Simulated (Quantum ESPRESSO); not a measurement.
# Counting the atoms in a cell of RbH

RbH (space group Fm3̄m, No. 225), with a = 5.786 Å. This is the relaxed structure, by LDA in Quantum ESPRESSO.

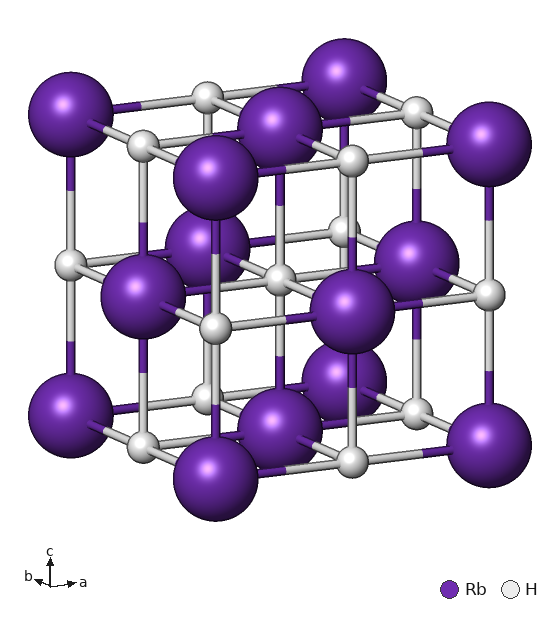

The picture shows more atoms than one cell owns: a corner is shared by eight cells, an edge by four and a face by two. That gives:

| element | place | drawn | share of each | atoms |
| --- | --- | --- | --- | --- |
| Rb | at a corner | 8 | 1/8 | 1 |
| Rb | on a face | 6 | 1/2 | 3 |
| H | on an edge | 12 | 1/4 | 3 |
| H | inside | 1 | 1 | 1 |

So the cell holds 4 Rb and 4 H, which is four formula units of RbH.

Its volume is 193.71 Å³ and the atoms in it weigh 345.90 u, so the density is 345.90 × 1.6605 / 193.71 = 2.97 g/cm³.

Run time: 62 s on 4 MPI ranks of Intel Xeon at 2.50GHz (Skylake/Cascade Lake), shared host (Quantum ESPRESSO's pw.x, cell relaxation, LDA, RbH, 2 atoms, k-mesh 6×6×6, cutoff 1006.8 eV).

[This study's Quantum ESPRESSO runs used version 7.5.]
